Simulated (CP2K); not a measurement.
# wB97X/aug-cc-pVTZ run of CO (carbon monoxide)

What is the energy change on altering one bond length of CO (carbon monoxide) at wB97X/aug-cc-pVTZ? 

The results are computed with CP2K 2026.2.

3 further runs of the same task are left out: 1 that didn't finish, 2 set aside as unsound or not needed.

**The experiment to reproduce.**

From NIST CCCBDB, for the gas: dipole moment 0.11 D.

The runs below are set against these values where they give the same quantity.

## Step 1: The system as given

CO: 2 atoms, total charge 0, spin state singlet. SMILES: `[C-]#[O+]`. The shape is that of a PBE0-D4/def2-TZVP optimisation.

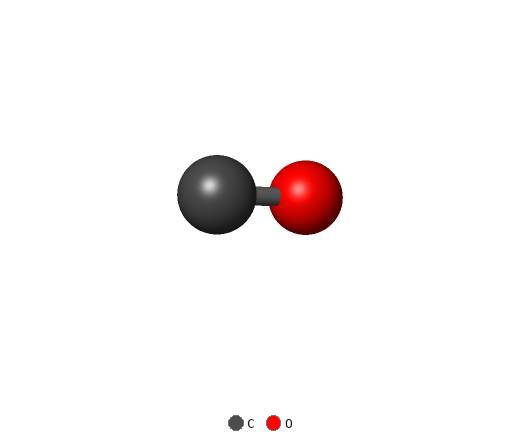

The structure, seen from a chosen angle (carbon dark grey, oxygen red).

## Step 2: The energy at wB97X/aug-cc-pVTZ

The input, run.inp:

```
&FORCE_EVAL
   METHOD Quickstep
   &DFT
      BASIS_SET_FILE_NAME ./aug_cc_pvtz.basis
      POTENTIAL_FILE_NAME POTENTIAL
      &QS
         METHOD GAPW
         EPS_DEFAULT 1.0E-10
      &END QS
      &MGRID
         CUTOFF 280
         REL_CUTOFF 50
         NGRIDS 4
      &END MGRID
      &POISSON
         PERIODIC NONE
         POISSON_SOLVER MULTIPOLE
      &END POISSON
      &SCF
         SCF_GUESS ATOMIC
         EPS_SCF 1.0E-07
         MAX_SCF 80
         ADDED_MOS 3
         &DIAGONALIZATION
            ALGORITHM STANDARD
         &END DIAGONALIZATION
         &MIXING
            METHOD DIRECT_P_MIXING
            ALPHA 0.4
         &END MIXING
      &END SCF
      &XC
         &XC_FUNCTIONAL
            &HYB_GGA_XC_WB97X
            &END HYB_GGA_XC_WB97X
         &END XC_FUNCTIONAL
         &HF
            FRACTION 1.0
            &SCREENING
               EPS_SCHWARZ 1.0E-10
            &END SCREENING
            &INTERACTION_POTENTIAL
               POTENTIAL_TYPE MIX_CL
               SCALE_COULOMB 0.157706
               SCALE_LONGRANGE 0.842294
               OMEGA 0.3
            &END INTERACTION_POTENTIAL
            &MEMORY
               MAX_MEMORY 1050
            &END MEMORY
         &END HF
      &END XC
      &PRINT
         &MOMENTS
            PERIODIC F
            REFERENCE COM
            MAX_MOMENT 1
         &END MOMENTS
         &MO ON
            ENERGIES T
            OCCUPATION_NUMBERS T
            NDIGITS 6
            &EACH
               QS_SCF 0
            &END EACH
            ADD_LAST NUMERIC
         &END MO
         &LOWDIN ON
         &END LOWDIN
         &HIRSHFELD OFF
         &END HIRSHFELD
      &END PRINT
   &END DFT
   &SUBSYS
      &CELL
         ABC 9.6 8.9 9.1
         PERIODIC NONE
      &END CELL
      &COORD
         C      0.479900    -0.155100     0.247200
         O     -0.479900     0.155100    -0.247200
      &END COORD
      &TOPOLOGY
         &CENTER_COORDINATES
         &END CENTER_COORDINATES
      &END TOPOLOGY
      &KIND C
         BASIS_SET aug-cc-pVTZ
         POTENTIAL ALL
         LEBEDEV_GRID 194
         RADIAL_GRID 100
      &END KIND
      &KIND O
         BASIS_SET aug-cc-pVTZ
         POTENTIAL ALL
         LEBEDEV_GRID 194
         RADIAL_GRID 100
      &END KIND
   &END SUBSYS
&END FORCE_EVAL

&GLOBAL
   PROJECT_NAME run
   RUN_TYPE ENERGY
   PRINT_LEVEL MEDIUM
&END GLOBAL
```

Launch:

```sh
$ OMP_NUM_THREADS=1 cp2k.psmp -i run.inp -o run.out
```

The log of the run:

```text
CP2K| version string:                                       CP2K version 2026.2
[...]
 GLOBAL| Method name                                                        CP2K
[...]
 GLOBAL| Run type                                                         ENERGY
[...]
 DFT| Spin restricted Kohn-Sham (RKS) calculation                            RKS
 DFT| Multiplicity                                                             1
[...]
 DFT| Charge                                                                   0
[...]
 FUNCTIONAL| HYB_GGA_XC_WB97X:
[...]
 QS| Method:                                                                GAPW
[...]
 QS| Density cutoff [a.u.]:                                                140.0
[...]
 QS| Relative density cutoff [a.u.]:                                        25.0
[...]
                             - Atoms:                                          2
[...]
                             - Spherical basis functions:                     92
[...]
 Number of electrons:                                                         14
[...]
     1 P_Mix/Diag. 0.40E+00   31.9     0.69979694      -113.4196732488 -1.13E+02
[...]
    15 DIIS/Diag.  0.18E-07    4.0     8.7690E-09      -113.3274793689  1.56E-13
  *** SCF run converged in    15 steps ***
[...]
  Overlap energy of the core charge distribution:               0.00001575274216
  Self energy of the core charge distribution:               -102.02286684691975
  Core Hamiltonian energy:                                    -14.02885149780587
  Hartree energy:                                              20.85695803469003
  Exchange-correlation energy:                                 -3.10330760494351
  Hartree-Fock Exchange energy:                                -3.96967746456746
[...]
                     Mulliken Population Analysis
 #  Atom  Element  Kind  Atomic population                           Net charge
       1     C        1          5.912460                              0.087540
       2     O        2          8.087540                             -0.087540
 # Total charge                             14.000000                  0.000000
[...]
  Dipole moment [Debye]
    X= -0.9129516E-01 Y=  0.2955527E-01 Z= -0.4713325E-01  Total=      0.1069105
 ENERGY| Total FORCE_EVAL ( QS ) energy [hartree]           -113.327479368927996
[...]
```

Wall time 81 s (1 thread of AMD EPYC (Zen 3), shared host); peak memory 0.61 GiB.

## Step 3: The distorted shape

The input, mol.inp:

```
&GLOBAL
    PROJECT mol
    RUN_TYPE ENERGY
    PRINT_LEVEL MEDIUM
&END GLOBAL

&FORCE_EVAL
    METHOD QUICKSTEP
    &DFT
        BASIS_SET_FILE_NAME ./aug_cc_pvtz.basis
        POTENTIAL_FILE_NAME POTENTIAL
        &QS
            METHOD GAPW
            EPS_DEFAULT 1.0E-10
        &END QS
        &MGRID
            CUTOFF 280
            REL_CUTOFF 50
            NGRIDS 4
        &END MGRID
        &POISSON
            PERIODIC NONE
            POISSON_SOLVER MULTIPOLE
        &END POISSON
        &SCF
            SCF_GUESS ATOMIC
            EPS_SCF 1.0E-07
            MAX_SCF 40
            &OT
                MINIMIZER CG
                PRECONDITIONER FULL_SINGLE_INVERSE
            &END OT
            &OUTER_SCF
                EPS_SCF 1.0E-07
                MAX_SCF 10
            &END OUTER_SCF
        &END SCF
        &XC
            &XC_FUNCTIONAL
                &HYB_GGA_XC_WB97X
                &END HYB_GGA_XC_WB97X
            &END XC_FUNCTIONAL
            &HF
                FRACTION 1.0
                &SCREENING
                    EPS_SCHWARZ 1.0E-10
                &END SCREENING
                &INTERACTION_POTENTIAL
                    POTENTIAL_TYPE MIX_CL
                    SCALE_COULOMB 0.157706
                    SCALE_LONGRANGE 0.842294
                    OMEGA 0.3
                &END INTERACTION_POTENTIAL
                &MEMORY
                    MAX_MEMORY 1050
                &END MEMORY
            &END HF
        &END XC
        &PRINT
            &MOMENTS
                PERIODIC F
                REFERENCE COM
                MAX_MOMENT 1
            &END MOMENTS
            &MO_CUBES
                NLUMO 3
                NHOMO -1
                WRITE_CUBE F
            &END MO_CUBES
            &LOWDIN ON
            &END LOWDIN
            &HIRSHFELD OFF
            &END HIRSHFELD
            &MO_MOLDEN ON
                NDIGITS 8
                NLUMO 3
            &END MO_MOLDEN
        &END PRINT
    &END DFT
    &SUBSYS
        &CELL
            ABC 10.3 9.2 9.5
            PERIODIC NONE
        &END CELL
        &COORD
            C      1.247744    -0.403261     0.642722
            O     -0.479900     0.155100    -0.247200
        &END COORD
        &TOPOLOGY
            &CENTER_COORDINATES
            &END CENTER_COORDINATES
        &END TOPOLOGY
        &KIND C
            BASIS_SET aug-cc-pVTZ
            POTENTIAL ALL
            LEBEDEV_GRID 194
            RADIAL_GRID 100
        &END KIND
        &KIND O
            BASIS_SET aug-cc-pVTZ
            POTENTIAL ALL
            LEBEDEV_GRID 194
            RADIAL_GRID 100
        &END KIND
    &END SUBSYS
&END FORCE_EVAL
```

Launch:

```sh
$ OMP_NUM_THREADS=1 cp2k.psmp mol.inp > mol.out
```

The log of the run:

```text
CP2K| version string:                                       CP2K version 2026.2
[...]
 GLOBAL| Method name                                                        CP2K
[...]
 GLOBAL| Run type                                                         ENERGY
[...]
 DFT| Spin restricted Kohn-Sham (RKS) calculation                            RKS
 DFT| Multiplicity                                                             1
[...]
 DFT| Charge                                                                   0
[...]
 FUNCTIONAL| HYB_GGA_XC_WB97X:
[...]
 QS| Method:                                                                GAPW
[...]
 QS| Density cutoff [a.u.]:                                                140.0
[...]
 QS| Relative density cutoff [a.u.]:                                        25.0
[...]
                             - Atoms:                                          2
[...]
                             - Spherical basis functions:                     92
[...]
 Number of electrons:                                                         14
[...]
     1 OT CG       0.80E-01   36.8     0.71888238       -98.6495181395 -9.86E+01
[...]
     5 OT CG       0.16E+00    3.8     0.00000010      -112.9318907296 -5.68E-13
  *** SCF run converged in     5 steps ***
[...]
  Overlap energy of the core charge distribution:               0.00000000000000
  Self energy of the core charge distribution:               -102.02286684691975
  Core Hamiltonian energy:                                    -15.12111287914741
  Hartree energy:                                              21.98093190143586
  Exchange-correlation energy:                                 -2.80780649347410
  Hartree-Fock Exchange energy:                                -3.82683676136144
[...]
                     Mulliken Population Analysis
 #  Atom  Element  Kind  Atomic population                           Net charge
       1     C        1          5.649858                              0.350142
       2     O        2          8.350142                             -0.350142
 # Total charge                             14.000000                  0.000000
[...]
  Dipole moment [Debye]
    X=  0.2668026E+01 Y= -0.8665461E+00 Z=  0.1379358E+01  Total=      3.1260030
[...]
 HOMO - LUMO gap [eV] :    8.061677
 ENERGY| Total FORCE_EVAL ( QS ) energy [hartree]           -112.931890729568607
[...]
```

Run time: 20 min. Hardware: 1 thread of AMD EPYC (Zen 3), shared host; peak memory 0.66 GiB.

## Step 4: What came out

At wB97X/aug-cc-pVTZ:

| quantity | value |
| --- | --- |
| first shape: total energy | -113.32748 Eh |
| first shape: dipole moment | 0.11 D |
| first shape: HOMO energy | -13.39 eV |
| first shape: LUMO energy | 1.54 eV |
| first shape: HOMO–LUMO gap | 14.93 eV |
| distorted shape: total energy | -112.93189 Eh |
| distorted shape: dipole moment | 3.13 D |
| distorted shape: HOMO energy | -11.24 eV |
| distorted shape: LUMO energy | -3.17 eV |
| distorted shape: HOMO–LUMO gap | 8.06 eV |
| energy change with the C1–O2 bond stretched from 1.123 to 2.022 Å | 10.765 eV |

What this shows: With the C1–O2 bond stretched from 1.123 to 2.022 Å the energy rises by 10.76 eV (1039 kJ/mol). The first shape isn't relaxed at this level, so the change isn't measured from a minimum. A restricted reference can't describe the breaking bond well at this length. The measured dipole moment is 0.11 D (NIST CCCBDB); the computed value is within 0.01 D.
